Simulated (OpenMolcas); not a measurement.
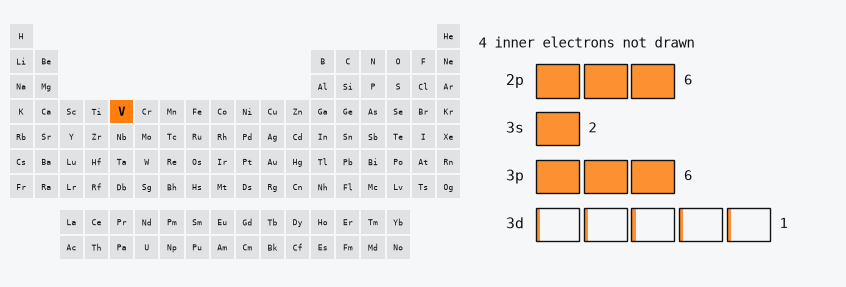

**Figure 1.** Left, the place of vanadium in the periodic table; right, the outer shells of the leading configuration of the lowest level: a box for each of the 2l + 1 orbitals, shaded by the share of the shell that is filled, with the electron count at the right.

## Multiconfigurational calculation, with input and output: V⁴⁺

V⁴⁺, among 4 point charges of −1 e at 1.77 Å, tetrahedron (Td), whose field is part of the energies. Computed at this level: state-averaged CASSCF, active space 1 electron in the shell 3d, basis ANO-RCC-VDZP, DKH2 scalar Hamiltonian, spin-orbit coupling by RASSI with atomic mean-field integrals (OpenMolcas).

### The input
```
&GATEWAY
Coord
1

V 0.0 0.0 0.0
Basis=ANO-RCC-VDZP
Group=NoSym
NoMove
AngMom=0.0 0.0 0.0
AMFI
XField
4 Angstrom 0
1.021910 1.021910 1.021910 -1.000000
1.021910 -1.021910 -1.021910 -1.000000
-1.021910 1.021910 -1.021910 -1.000000
-1.021910 -1.021910 1.021910 -1.000000
&SEWARD
&RASSCF
FileOrb=start.orb
Symmetry=1
Spin=2
nActEl=1 0 0
Inactive=9
Ras2=5
CIRoot=5 5 1
SDav=5
CIMx=300
Iter=120 100
PrWF=0.3
OrbListing=Nothing
MaxOrb=0
>>> COPY $Project.JobIph JOB001
&RASSI
NrOfJobIphs=1 5
1 2 3 4 5
IphNames
JOB001
EJob
SpinOrbit
DIPRint=1.0
SOCoupling=1000.0
Subsets=2
Property=9
'ANGMOM' 1 'ANGMOM' 2 'ANGMOM' 3 'MLTPL  1' 1 'MLTPL  1' 2 'MLTPL  1' 3
'AMFI' 1 'AMFI' 2 'AMFI' 3
SOProperty=3
'ANGMOM' 1 'ANGMOM' 2 'ANGMOM' 3
```

The file start.orb holds starting orbitals from an earlier step. A driver script formed the levels outside the program, from RASSI's spin-orbit matrix and the active-space energies, averaged over the components of each term or state.

Run as:
```bash
OMP_NUM_THREADS=1 MOLCAS_MEM=1689 MOLCAS_PROJECT=a pymolcas a.inp > a.log  # once for each step of the input, in one work folder
```

### Output (extracts)
```
--- SEWARD ---
Basis set label: V.ANO-RCC...5S4P2D1F.

      Electronic valence basis set:
      ------------------
      Associated Effective Charge  23.000000 au
      Associated Actual Charge     23.000000 au
      Nuclear Model: Point charge

      Shell  nPrim  nBasis  Cartesian Spherical Contaminant
         s      21       5        X
         p      15       4        X
         d      10       2                 X
         f       6       1                 X
                  Relativistic Douglas-Kroll-Hess integrals:
                    - DKH order of Hamiltonian: 2
                    - DKH order of Properties : 0
                  Atomic mean-field integrals
--- RASSCF ---
Wave function specifications:
      -----------------------------

      Number of closed shell electrons          18
      Number of electrons in active shells       1
      Max number of holes in RAS1 space          0
      Max nr of electrons in RAS3 space          0
      Number of inactive orbitals                9
      Number of active orbitals                  5
      Number of secondary orbitals              20
      Spin quantum number                      0.5
      State symmetry                             1
Orbital specifications:
      -----------------------

      Symmetry species                           1
                                                 a
      Frozen orbitals                            0
      Inactive orbitals                          9
      Active orbitals                            5
      RAS1 orbitals                              0
      RAS2 orbitals                              5
      RAS3 orbitals                              0
      Secondary orbitals                        20
      Deleted orbitals                           0
      Number of basis functions                 34
      Number of CSFs                             5
      Number of root(s) required                 5
      Iter CI   SX   CI       RASSCF       Energy    max ROT     max BLB   max BLB  Level Ln srch  Step   QN
          iter iter root      energy       change     param      element    value   shift minimum  type update
 Nr of preliminary CI iterations:   1
        1   1    7    0  -949.19722307    0.00E+00  -3.39E-01*   7  20 1 -5.28E-01*  0.00   0.00    SX    NO
        2   1    6    0  -949.46608797   -2.69E-01*  5.31E-02    8  21 1  8.33E-02*  0.10   0.00    SX    NO
        3   1    5    0  -949.47021258   -4.12E-03*  2.11E-02    9  22 1 -1.08E-02*  0.06   0.00    SX    NO
        4   1    5    0  -949.47051603   -3.03E-04*  7.18E-03    9  22 1  4.19E-03*  0.07   0.00    SX    NO
        5   1    5    0  -949.47055074   -3.47E-05* -1.93E-03    9  22 1 -1.35E-03*  0.07   0.73    QN   YES
        6   1    4    0  -949.47055660   -5.86E-06* -3.77E-04    7  11 1  1.39E-04*  0.07   0.99    QN   YES
        7   1    4    0  -949.47055666   -6.41E-08*  1.06E-04    9  10 1  5.30E-05   0.07   0.73    QN   YES
        8   1    3    0  -949.47055668   -1.62E-08*  7.67E-06    8  13 1  2.30E-05   0.07   1.11    QN   YES
        9   1    3    0  -949.47055668   -6.16E-10   1.60E-06    9  10 1  4.43E-06   0.07   1.18    QN   YES
      Convergence after  9 iterations
       10   1    3    0  -949.47055668   -2.40E-11   1.60E-06    9  22 1 -9.80E-08   0.07   1.18    QN   YES
      Natural orbitals and occupation numbers for root  1
      sym 1:   1.000000   0.000000   0.000000   0.000000  -0.000000
      Natural orbitals and occupation numbers for root  2
      sym 1:   0.000000   0.000000   1.000000   0.000000   0.000000
      Natural orbitals and occupation numbers for root  3
      sym 1:   1.000000  -0.000000   0.000000   0.000000   0.000000
::    RASSCF root number  1 Total energy:   -949.47485695
::    RASSCF root number  2 Total energy:   -949.47485695
::    RASSCF root number  3 Total energy:   -949.46768983
::    RASSCF root number  4 Total energy:   -949.46768983
::    RASSCF root number  5 Total energy:   -949.46768983
--- RASSI ---
SPIN-FREE ENERGIES:
  (Shifted by EMIN (a.u.) =       -949.4748569503)

 SF State       Relative EMIN(au)   Rel lowest level(eV)    D:o, cm**(-1)      L_eff

     1             0.0000000000        0.0000000000              0.0000         2.0
     2             0.0000000000        0.0000000000              0.0000         2.0
     3             0.0071671218        0.1950273200           1573.0014         2.0
     4             0.0071671218        0.1950273200           1573.0014         2.0
     5             0.0071671218        0.1950273200           1573.0014         2.0
     Dipole printing threshold changed to   1.00000000E+00

++ Dipole transition strengths (spin-free states):
   -----------------------------------------------
     for osc. strength at least  1.00000000E+00

  ( Max oscillator strength is only    1.1638390687853824E-008 )
--
Eigenvalues of complex Hamiltonian:
   -----------------------------------
  (Shifted by EMIN (a.u.) =       -949.4748569503)

 SO State       Relative EMIN(au)   Rel lowest level(eV)    D:o, cm**(-1)     J-value

     1            -0.0002534874        0.0000000000              0.0000         1.3
     2            -0.0002534874        0.0000000000              0.0000         1.8
     3            -0.0002534874        0.0000000000              0.0000         1.7
     4            -0.0002534874        0.0000000000              0.0000         1.2
     5             0.0068826196        0.1941833652           1566.1945         1.9
     6             0.0068826196        0.1941833652           1566.1945         1.9
     7             0.0068826196        0.1941833652           1566.1945         1.4
     8             0.0068826196        0.1941833652           1566.1945         1.4
     9             0.0082431011        0.2312039535           1864.7856         2.0
    10             0.0082431011        0.2312039535           1864.7856         2.0
Weights of the five most important spin-orbit-free states for each spin-orbit state.

 SO State  Total energy (au)           Spin-free states, spin, and weights
 -------------------------------------------------------------------------------------------------------
    1        -0.000253       2 0.5  0.7381    1 0.5  0.2263    3 0.5  0.0179    5 0.5  0.0176    4 0.5  0.0000
    2        -0.000253       2 0.5  0.8494    1 0.5  0.1151    5 0.5  0.0199    4 0.5  0.0116    3 0.5  0.0040
    3        -0.000253       1 0.5  0.7503    2 0.5  0.2142    4 0.5  0.0236    3 0.5  0.0063    5 0.5  0.0056
    4        -0.000253       1 0.5  0.8373    2 0.5  0.1272    3 0.5  0.0193    4 0.5  0.0121    5 0.5  0.0042
    5         0.006883       5 0.5  0.6422    4 0.5  0.1655    3 0.5  0.1568    2 0.5  0.0353    1 0.5  0.0002
    6         0.006883       5 0.5  0.6422    4 0.5  0.1656    3 0.5  0.1567    2 0.5  0.0353    1 0.5  0.0002
    7         0.006883       3 0.5  0.4863    4 0.5  0.4774    1 0.5  0.0353    5 0.5  0.0008    2 0.5  0.0002
    8         0.006883       3 0.5  0.4862    4 0.5  0.4775    1 0.5  0.0353    5 0.5  0.0008    2 0.5  0.0002
    9         0.008243       5 0.5  0.3333    3 0.5  0.3333    4 0.5  0.3333    1 0.5  0.0000    2 0.5  0.0000
   10         0.008243       5 0.5  0.3333    3 0.5  0.3333    4 0.5  0.3333    2 0.5  0.0000    1 0.5  0.0000
 -------------------------------------------------------------------------------------------------------
```

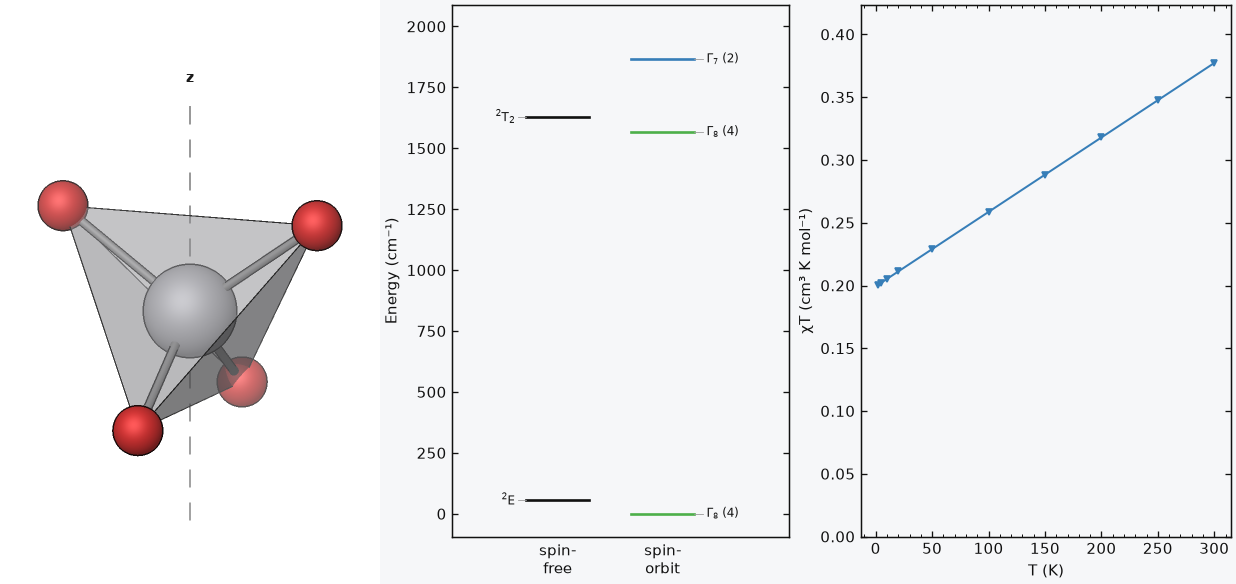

**Figure 2.** V⁴⁺ (3d) among 4 point charges of −1 e at 1.77 Å, arranged as: tetrahedron (Td), with its levels and susceptibility. Labels give the representation in O, Td, D4 or D3 as the site allows (double group for half-integer spin) where it could be assigned and, in brackets, the degeneracy; spin-free states, where drawn, share the zero of the spin-orbit levels. Powder susceptibility by Van Vleck's formula. The ground level is Γ₈, 4-fold degenerate, 100 % from states of spin multiplicity 2. The next level lies at 1,570 cm⁻¹ (Γ₈). The lowest spin-free state is ²E, from the free-ion D term; of the same spin there follows at 1,570 cm⁻¹ (²T₂) above it. A ligand-field fit to the spin-free states gives |10Dq| = 1,570 cm⁻¹. χT is 0.201 cm³ K mol⁻¹ at 2 K and 0.377 at 300 K, an effective moment of 1.74 μB.

### Summary

```
                                 quantity                                                                 value
                                  outcome                                                             converged
      energy of the lowest spin-free term                                                    −949.47486 hartree
    energy of the lowest spin-orbit level                                                    −949.47511 hartree
largest spread among components of a term                                                              0.0 cm⁻¹
                                 hardware  1 thread of Arm Neoverse V1, 24 GiB of memory available, shared host
                                wall time                                                                 1.7 s
```

### Notes

Limits: point charges lack covalency, field too small at true ligand charges.
